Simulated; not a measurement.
# SrSnP: which structure is lowest, part 4 of 4

Aim: relax 2 candidate structures of SrSnP by the same steps and rank them by energy.

DFT PBE, scalar-relativistic, plane waves, PAW.

**8. The relaxation (candidate B)**

input.yaml

```yaml
crystal:
  lattice:
    - [4.7405700534, 0.0, 0.0]
    - [-2.3702850267, 4.1054540946, 0.0]
    - [0.0, 0.0, 8.9252933642]
  atoms:
    - { symbol: Sr, position: [0.0, 0.0, 0.0] }
    - { symbol: Sr, position: [0.0, 0.0, 0.5] }
    - { symbol: Sn, position: [0.3333333333, 0.6666666667, 0.75] }
    - { symbol: Sn, position: [0.6666666667, 0.3333333333, 0.25] }
    - { symbol: P, position: [0.3333333333, 0.6666666667, 0.25] }
    - { symbol: P, position: [0.6666666667, 0.3333333333, 0.75] }
basis:
  ecutwfc: 420
kpoints:
  mp_grid: { grid: [12, 12, 4] }
hamiltonian:
  xc: pbe
scf:
  occupations: { method: gaussian, width: 0.1 }
output:
  forces: true
  stress: true
  eigenvalues: true
relax:
  adjacent_minimum: "off"
  f_tol: 0.01
  max_steps: 80
  cell: { stress_tol: 0.05 }
```

Command:

```sh
> dft run input.yaml --threads 1 --pin off --max-ram 2560MiB --backend cpu --events-out ev --progress --plain --runs-dir out
```

The program printed:

```text
Warning: RAYON_NUM_THREADS=1 ignored (pool sized by the plan → 1); use --threads N
Engine: dft, aarch64-unknown-linux-gnu
Pseudopotentials: kind: paw
Pseudopotential: Sr, paw, valence charge 10, recommended cutoff 420 eV (normal), Sr.paw
Pseudopotential: Sn, paw, valence charge 14, recommended cutoff 420 eV (normal), Sn.paw
Pseudopotential: P, paw, valence charge 5, recommended cutoff 420 eV (normal), P.paw
Functional definition: PBE
  parameter kappa = 0.804
  parameter beta = 0.06672455060314922
  exchange = pbe_x(kappa = kappa, mu = beta*pi^2/3)
  correlation = pbe_c(beta = beta)
Crystal: 6 atoms, lattice volume = 173.706 Å³
Basis set: ecut = 420 eV, 3371 PW (Γ), exchange–correlation on 64×64×120 points (8 copies of the dense FFT grid, shifted against one another)
Bands: 35, of which v1, the nominal top of the filled ones, is band 29 counted from 1 (28 counted from 0)
Symmetry: 24 space group operations
Space group: P63/mmc (ITA 194), of the structure as read, at distance tolerance 5.6e-5 Å
k-points: 57 of 576
Non-local potential: Sr, projectors of the file, l = 0: 3, l = 1: 2, l = 2: 2
Non-local potential: Sn, projectors of the file, l = 0: 2, l = 1: 2, l = 2: 2, l = 3: 2
Non-local potential: P, projectors of the file, l = 0: 2, l = 1: 2, l = 2: 2
PAW form: soft (Blöchl's): semilocal exchange-correlation on the pseudo side does not see the compensation charge
PAW one-centre angular grid: Sr, 110 points (default); XC on 64 Gauss nodes
PAW one-centre angular grid: Sn, 590 points (default); XC on 64 Gauss nodes
PAW one-centre angular grid: P, 110 points (default); XC on 64 Gauss nodes
Initial density: superposition of atomic densities (neutral atoms: chi_scale 0, normalization atom), corrected by the library's trained network
Initial wavefunctions: pseudopotential atomic-orbital guess
Functional: x = pbe(κ = 0.804, μ = 0.2195149727645171), c = pbe(β = 0.06672455060314922)
SCF iter   1: F=—  HF=-20651.089255 eV  |F-HF|=—  |Δ(HF+E_count)|=         —  Δρ=2.32e-3  dr2=2.58e-2  ethr=1.77e-3  ⟨swp⟩=13.6  Hψ=12538  notcnv=0  defer=2
preconditioner: auto → Kerker (q_TF=auto, 2.272 Å⁻¹)  [metal: Δε(μ)=0.067 eV  Ē_g=6.533 eV  σ=0.100 eV  W_gap=0.35  n_scr=36 (ndim 8)  ℏωp=13.2 eV  f_vac=0.000  D(μ)=1.94/eV (n_scr^D=4)]
SCF iter   2: F=—  HF=-20651.084901 eV  |F-HF|=—  |Δ(HF+E_count)|=   4.35e-3  Δρ=1.57e-3  dr2=1.20e-2  ethr=4.44e-5  ⟨swp⟩=2.5  Hψ=3576  notcnv=0  defer=7
SCF iter   3: F=—  HF=-20651.081821 eV  |F-HF|=—  |Δ(HF+E_count)|=   3.08e-3  Δρ=7.06e-4  dr2=1.76e-3  ethr=2.07e-5  ⟨swp⟩=2.7  Hψ=3031  notcnv=0  defer=7
SCF iter   4: F=—  HF=-20651.081231 eV  |F-HF|=—  |Δ(HF+E_count)|=   5.89e-4  Δρ=3.45e-4  dr2=3.12e-4  ethr=3.03e-6  ⟨swp⟩=2.8  Hψ=3716  notcnv=0  defer=7
SCF iter   5: F=—  HF=-20651.081228 eV  |F-HF|=—  |Δ(HF+E_count)|=   3.76e-6  Δρ=1.80e-4  dr2=5.89e-5  ethr=5.38e-7  ⟨swp⟩=2.0  Hψ=3521  notcnv=0  defer=7
SCF iter   6: F=—  HF=-20651.081209 eV  |F-HF|=—  |Δ(HF+E_count)|=   1.81e-5  Δρ=7.99e-5  dr2=1.10e-5  ethr=1.02e-7  ⟨swp⟩=3.0  Hψ=3711  notcnv=0  defer=7
SCF iter   7: F=—  HF=-20651.081206 eV  |F-HF|=—  |Δ(HF+E_count)|=   3.90e-6  Δρ=2.25e-5  dr2=1.31e-6  ethr=1.89e-8  ⟨swp⟩=2.0  Hψ=3491  notcnv=0  defer=7
SCF iter   8: F=—  HF=-20651.081205 eV  |F-HF|=—  |Δ(HF+E_count)|=   3.64e-7  Δρ=7.85e-6  dr2=1.55e-7  ethr=2.25e-9  ⟨swp⟩=3.0  Hψ=3905  notcnv=0  defer=7
SCF iter   9: F=-20651.081205 eV  HF=-20651.081205 eV  |F-HF|=3.14e-9  |Δ(HF+E_count)|=   5.69e-8  Δρ=1.27e-6  dr2=3.81e-9  ethr=1.72e-10  ⟨swp⟩=13.8  Hψ=10046  notcnv=0
SCF 1 converged in 9 iterations: F = -20651.081205 eV  dr2 = 3.81e-9
relax step   1: F+E_penalty+E_count = -20651.08120514 eV  Δ(F+E_penalty+E_count) = +0.000e0 eV  max|allowed force component| = 7.093e-16 eV/Å  Δτ_max = 0.0000 Å  P = -0.418 GPa  Ω = 173.706 Å³  (9 SCF iters, dr2 threshold 1.00e-7 eV, accepted)
Crystal: 6 atoms, lattice volume = 172.462 Å³
Basis set: ecut = 420 eV, 3325 PW (Γ), exchange–correlation on 64×64×120 points (8 copies of the dense FFT grid, shifted against one another)
Initial density: handed on by an earlier stage of this run
Initial wavefunctions: those handed on with the density
iter 1 solved again at ethr=1.13e-6 eV; its pass at ethr=3.10e-3 eV (dr2=6.56e-4 eV) is discarded
SCF iter   1: F=—  HF=-20651.090839 eV  |F-HF|=—  |Δ(HF+E_count)|=         —  Δρ=6.56e-4  dr2=6.86e-4  ethr=1.13e-6  ⟨swp⟩=3.4  Hψ=14556  notcnv=0
preconditioner: auto → Kerker (q_TF=auto, 2.275 Å⁻¹)  [metal: Δε(μ)=0.037 eV  Ē_g=6.593 eV  σ=0.100 eV  W_gap=0.20  n_scr=36 (ndim 8)  ℏωp=13.3 eV  f_vac=0.000  D(μ)=1.97/eV (n_scr^D=4)]
SCF iter   2: F=—  HF=-20651.090847 eV  |F-HF|=—  |Δ(HF+E_count)|=   8.13e-6  Δρ=4.17e-4  dr2=2.92e-4  ethr=1.13e-6  ⟨swp⟩=1.1  Hψ=1998  notcnv=0
SCF iter   3: F=—  HF=-20651.090899 eV  |F-HF|=—  |Δ(HF+E_count)|=   5.17e-5  Δρ=7.27e-5  dr2=1.44e-5  ethr=5.04e-7  ⟨swp⟩=2.2  Hψ=2642  notcnv=0
SCF iter   4: F=—  HF=-20651.090904 eV  |F-HF|=—  |Δ(HF+E_count)|=   5.15e-6  Δρ=2.89e-5  dr2=2.93e-6  ethr=2.48e-8  ⟨swp⟩=2.9  Hψ=3753  notcnv=0
SCF iter   5: F=-20651.090904 eV  HF=-20651.090904 eV  |F-HF|=1.11e-7  |Δ(HF+E_count)|=   1.57e-7  Δρ=8.26e-6  dr2=2.02e-7  ethr=1.03e-9  ⟨swp⟩=10.3  Hψ=11049  notcnv=0
SCF 2 converged in 5 iterations: F = -20651.090904 eV  dr2 = 2.02e-7
relax step   2: F+E_penalty+E_count = -20651.09090397 eV  Δ(F+E_penalty+E_count) = -9.699e-3 eV  max|allowed force component| = 1.357e-16 eV/Å  Δτ_max = 0.0000 Å  P = +0.151 GPa  Ω = 172.462 Å³  energy of the carried Pulay correction = +1.641e-4 eV  (5 SCF iters, dr2 threshold 6.00e-7 eV, accepted)
Crystal: 6 atoms, lattice volume = 172.984 Å³
Basis set: ecut = 420 eV, 3349 PW (Γ), exchange–correlation on 64×64×120 points (8 copies of the dense FFT grid, shifted against one another)
iter 1 solved again at ethr=6.60e-8 eV; its pass at ethr=3.10e-3 eV (dr2=3.83e-5 eV) is discarded
SCF iter   1: F=—  HF=-20651.091140 eV  |F-HF|=—  |Δ(HF+E_count)|=         —  Δρ=8.64e-5  dr2=3.22e-5  ethr=6.60e-8  ⟨swp⟩=3.8  Hψ=12035  notcnv=0
preconditioner: auto → Kerker (q_TF=auto, 2.274 Å⁻¹)  [metal: Δε(μ)=0.047 eV  Ē_g=6.580 eV  σ=0.100 eV  W_gap=0.26  n_scr=36 (ndim 8)  ℏωp=13.2 eV  f_vac=0.000  D(μ)=2.01/eV (n_scr^D=4)]
SCF iter   2: F=—  HF=-20651.091142 eV  |F-HF|=—  |Δ(HF+E_count)|=   2.82e-6  Δρ=5.80e-5  dr2=1.43e-5  ethr=5.54e-8  ⟨swp⟩=1.6  Hψ=2045  notcnv=0
SCF iter   3: F=—  HF=-20651.091138 eV  |F-HF|=—  |Δ(HF+E_count)|=   4.77e-6  Δρ=1.44e-5  dr2=5.68e-7  ethr=2.47e-8  ⟨swp⟩=2.4  Hψ=2763  notcnv=0
SCF iter   4: F=-20651.091138 eV  HF=-20651.091138 eV  |F-HF|=9.46e-10  |Δ(HF+E_count)|=   1.24e-7  Δρ=5.31e-6  dr2=5.72e-8  ethr=1.49e-10  ⟨swp⟩=11.0  Hψ=11168  notcnv=0
SCF 3 converged in 4 iterations: F = -20651.091138 eV  dr2 = 5.72e-8
relax step   3: F+E_penalty+E_count = -20651.09113755 eV  Δ(F+E_penalty+E_count) = -2.336e-4 eV  max|allowed force component| = 9.437e-16 eV/Å  Δτ_max = 0.0000 Å  P = +0.010 GPa  Ω = 172.984 Å³  energy of the carried Pulay correction = +1.054e-4 eV  (4 SCF iters, dr2 threshold 8.62e-8 eV, accepted)
Basis set: ecut = 420 eV, 3349 PW (Γ), exchange–correlation on 64×64×128 points (8 copies of the dense FFT grid, shifted against one another)
Initial wavefunctions: pseudopotential atomic-orbital guess (no wavefunctions were taken with the density)
iter 1 solved again at ethr=5.40e-7 eV; its pass at ethr=3.10e-3 eV (dr2=3.13e-4 eV) is discarded
SCF iter   1: F=—  HF=-20651.090911 eV  |F-HF|=—  |Δ(HF+E_count)|=         —  Δρ=1.22e-5  dr2=9.03e-8  ethr=5.40e-7  ⟨swp⟩=4.9  Hψ=19217  notcnv=0
eigensolver tolerance schedule: the retry pair's looser diagonalisation over-reported the residual by 3466.16 of it (diagonalisation noise at 1.52 of the residual, at the tolerance the schedule requests for it); recorded, not acted on — ethr = c·dr2/N_el stays at c = 1.0e-1
preconditioner: auto → Kerker (q_TF=auto, 2.274 Å⁻¹)  [metal: Δε(μ)=0.047 eV  Ē_g=6.579 eV  σ=0.100 eV  W_gap=0.25  n_scr=36 (ndim 8)  ℏωp=13.2 eV  f_vac=0.000  D(μ)=2.01/eV (n_scr^D=4)]
SCF iter   2: F=—  HF=-20651.091046 eV  |F-HF|=—  |Δ(HF+E_count)|=   1.36e-4  Δρ=6.91e-6  dr2=3.73e-8  ethr=1.56e-10  ⟨swp⟩=3.6  Hψ=4759  notcnv=0
SCF iter   3: F=—  HF=-20651.091046 eV  |F-HF|=—  |Δ(HF+E_count)|=   5.20e-8  Δρ=1.22e-6  dr2=5.55e-9  ethr=6.44e-11  ⟨swp⟩=2.0  Hψ=2688  notcnv=0
SCF iter   4: F=—  HF=-20651.091046 eV  |F-HF|=—  |Δ(HF+E_count)|=  8.91e-10  Δρ=6.50e-7  dr2=1.03e-9  ethr=9.57e-12  ⟨swp⟩=3.0  Hψ=3764  notcnv=0
SCF iter   5: F=-20651.091046 eV  HF=-20651.091046 eV  |F-HF|=3.64e-12  |Δ(HF+E_count)|=  2.07e-10  Δρ=1.76e-7  dr2=4.73e-11  ethr=1.00e-12  ⟨swp⟩=9.1  Hψ=11431  notcnv=0
SCF 4 converged in 5 iterations: F = -20651.091046 eV  dr2 = 4.73e-11
relax step   4: F+E_penalty+E_count = -20651.09104629 eV  Δ(F+E_penalty+E_count) = +9.126e-5 eV  max|allowed force component| = 1.098e-15 eV/Å  Δτ_max = 0.0000 Å  P = +0.010 GPa  Ω = 172.984 Å³  stress off target by 2.10e-2 GPa  SCF on the basis re-selected at this cell (its energy is not comparable with the rows above)  (5 SCF iters)
basis re-selected at this cell: Δ(F+E_penalty+E_count) = +9.126e-5 eV, ΔP = +0.001 GPa vs the last step (what re-selecting the basis moved, of the pressure what is left beyond the Pulay correction that the steps carried, after the strain that the cell walked since its last selection, with what the two solves' SCF thresholds leave and, on support functions, any second-order correction that the steps lacked; it is no measure of the basis error at this ecutwfc). The dense FFT grid was sized anew with the basis: this SCF ran on 32×32×64 points, the steps before it on 32×32×60, so part of this shift can come from that change (see relax.cell in the input reference). This SCF's stress stands 2.10e-2 GPa from its target on what of the cell is left free (relax.cell.stress_tol is 5.00e-2 GPa) and its largest allowed force component is 1.10e-15 eV/Å (relax.f_tol is 1.00e-2 eV/Å): within both
SCF converged after 5 iterations
Free energy (F): -20651.091046 eV
Harris-Foulkes:  -20651.091046 eV  (|F-HF|=3.64e-12)
Internal energy: -20651.081012 eV  (E = F + TS)
E sigma→0 (E₀):  -20651.086029 eV
Entropy (-TS):   -0.010034 eV (-1.672 meV/atom)
Fermi energy:    8.361304 eV
--- Per-component energies (eV) ---
  E_band       = -404.123374
  E_kinetic    = 999.176496
  E_local      = -3612.182477  (includes V_loc(G=0)·N_el)
  E_nonlocal   = 406.100634
  E_hartree    = 1622.201934
  E_xc         = -1233.400532
  E_vxc        = -635.967903  (∫ρ·V_xc dr)
  E_paw        = -14799.734619  (= ΣΔE_a)
  E_vpaw       = -805.654267  (= ΣTr[D̂ρ^β])
  E_aug_tail   = 0.000003  (compensation charges beyond the density's cutoff)
  E_ewald      = -4033.242452
  E_smearing   = -0.010034  (= −TS)
  E_closure    = 0.000000  (closes the sum)
  Σ components = -20651.091046   (vs F -20651.091046, Δ=0.00e0)
--- Forces (eV/Å), atoms counted from 1 ---
  atom   1  Sr     0.00000000    -0.00000000     0.00000000
  atom   2  Sr    -0.00000000    -0.00000000     0.00000000
  atom   3  Sn     0.00000000    -0.00000000     0.00000000
  atom   4  Sn    -0.00000000     0.00000000    -0.00000000
  atom   5  P      0.00000000    -0.00000000     0.00000000
  atom   6  P     -0.00000000     0.00000000    -0.00000000
  max |Σ_I F_I| component: 2.22e-16 eV/Å
--- Stress (GPa, compression-positive) ---
        0.004793      -0.000000       0.000000
       -0.000000       0.004793      -0.000000
        0.000000      -0.000000       0.021009
  P = ⅓ Tr σ = 0.0102 GPa (0.102 kbar)
--- Band table (eV; the first three rows and the last of 57) ---
  k-point 0: bands = ["-27.5738", "-27.5712", "-13.0525", "-13.0525", "-13.0512", "-13.0512", "-12.9379", "-12.9379", "-12.9370", "-12.9370", "-12.9175", "-12.9175", "-9.7118", "-9.6097", "-9.5379", "-9.5379", "-9.5289", "-9.5289", "-3.1446", "-2.7641", "3.8975", "4.0581", "4.0858", "5.3377", "5.3377", "5.6744", "5.6744", "6.1318", "8.4272", "8.4272", "8.8242", "9.5373", "9.5373", "10.0101", "10.6068"]
  k-point 1: bands = ["-27.5735", "-27.5716", "-13.0523", "-13.0523", "-13.0514", "-13.0514", "-12.9378", "-12.9378", "-12.9372", "-12.9372", "-12.9175", "-12.9175", "-9.6972", "-9.6250", "-9.5366", "-9.5366", "-9.5302", "-9.5302", "-3.0922", "-2.8236", "3.8920", "4.0457", "4.3190", "5.3818", "5.3818", "5.6190", "5.6190", "5.7061", "8.5399", "8.5399", "9.1671", "9.2862", "9.2862", "10.1898", "10.4329"]
  k-point 2: bands = ["-27.5725", "-27.5725", "-13.0518", "-13.0518", "-13.0518", "-13.0518", "-12.9375", "-12.9375", "-12.9375", "-12.9375", "-12.9175", "-12.9175", "-9.6614", "-9.6614", "-9.5334", "-9.5334", "-9.5334", "-9.5334", "-2.9614", "-2.9614", "3.9577", "3.9577", "4.9374", "4.9374", "5.4949", "5.4949", "5.4949", "5.4949", "8.8568", "8.8568", "8.8568", "8.8568", "9.8180", "9.8180", "10.7755"]
  k-point 56: bands = ["-27.5697", "-27.5697", "-13.0522", "-13.0522", "-13.0449", "-13.0449", "-12.9408", "-12.9408", "-12.9393", "-12.9393", "-12.9084", "-12.9084", "-9.6300", "-9.6300", "-9.5878", "-9.5878", "-9.5828", "-9.5828", "-1.8739", "-1.8739", "0.4952", "0.4952", "3.6641", "3.6641", "6.1793", "6.1793", "7.2507", "7.2507", "9.0694", "9.0694", "10.1050", "10.1050", "11.1153", "11.1153", "11.3801"]
--- Relaxed structure (3 steps of the walk, 3 accepted, 1 SCFs on fresh bases) ---
  F+E_penalty+E_count = -20651.09104629 eV   max|allowed force component| = 1.098e-15 eV/Å   (the final SCF, on the basis selected at the relaxed cell)
  cell:  # Å, volume = 172.9838 Å³
    - [4.7025954951740445, 1.9635752261272142e-33, 1.309050150751476e-33]
    - [-2.3512977475870223, 4.072567162542984, 3.0247343421423962e-19]
    - [2.4646100558346924e-33, 6.575799102878738e-19, 9.032327563910108]
  atoms:
    - { symbol: Sr, position: [-2.0437987969451577e-34, -8.600440982464241e-35, 4.7951861594009755e-36] }
    - { symbol: Sr, position: [-1.6250033905767303e-34, -1.2037062152420224e-35, 0.5000000000000001] }
    - { symbol: Sn, position: [0.33333333333333337, 0.6666666666666667, 0.75] }
    - { symbol: Sn, position: [0.6666666666666666, 0.33333333333333337, 0.25000000000000006] }
    - { symbol: P, position: [0.33333333333333337, 0.6666666666666667, 0.25000000000000006] }
    - { symbol: P, position: [0.6666666666666666, 0.33333333333333337, 0.75] }
```

Run time: 95 s. Hardware: 1 thread of Arm Neoverse V1, shared host; peak memory 0.57 GiB.

The steps of the relaxation:

```
step  E - E(step 1) (eV/cell)  largest force component (eV/Å)  pressure (GPa)  volume (Å³)
   1                   0.0000                          0.0000           -0.42       173.71
   2                  -0.0097                          0.0000            0.15       172.46
   3                  -0.0099                          0.0000            0.01       172.98
   4                  -0.0098                          0.0000            0.01       172.98
```

Step 1 is the start. Step 4 repeats the geometry before it on a plane-wave basis chosen anew for that cell, so its energy need not be comparable with the rows above.

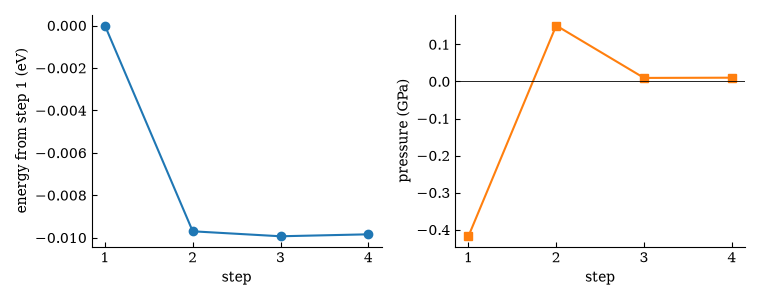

Energy and pressure along the relaxation.

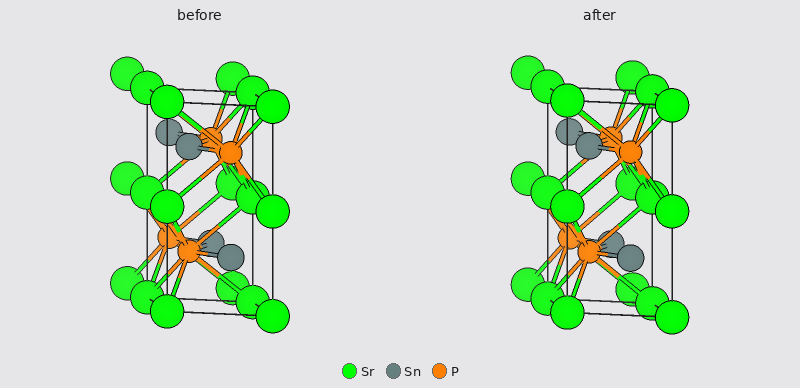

The structure before (left) and after (right) the relaxation, drawn at the same scale.

|  | before | after | change |
| --- | --- | --- | --- |
| a (Å) | 4.741 | 4.703 | -0.8 % |
| b (Å) | 4.741 | 4.703 | -0.8 % |
| c (Å) | 8.925 | 9.032 | +1.2 % |
| volume (Å³/atom) | 28.95 | 28.83 | -0.4 % |
| shortest distance (Å) | 2.737 | 2.715 | -0.8 % |
| space group (0.01 Å) | P6_3/mmc | P6_3/mmc | same |

Forces and stress were held to the start's 24 operations: a distortion of lower symmetry was not tested.

**9. What came out**

What follows sums up all 4 parts. Changes of volume or cell count from the first structure of part 1.

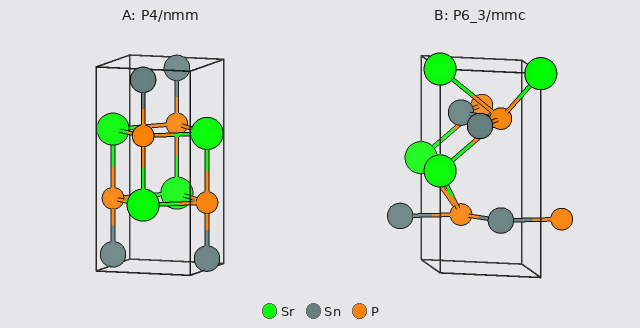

The relaxed structures, one cell each, at one scale.

Formation energies count from the elements, computed with the same settings in runs not shown here.

```
candidate                                                              start  space group at the end  atoms  volume (Å³/atom)  energy above the lowest (meV/atom)  gap on the mesh (eV)  formation energy (eV/atom)
        A  structure listed in a database for this formula (P4/nmm, No. 129)                  P4/nmm      6             29.05                                 0.0                  0.00                      -0.763
        B                                      LiBeSb type (P6_3mc, No. 186)                P6_3/mmc      6             28.83                               284.7                  0.00                      -0.478
```

In words: A (P4/nmm) is lowest, 285 meV/atom under B. Other structures, not tried here, may lie lower. Candidate B ended in another space group than at the start: P6_3mc to P6_3/mmc. With -0.76 eV/atom the lowest lies under the elements, which doesn't yet make it stable against other compounds of them.
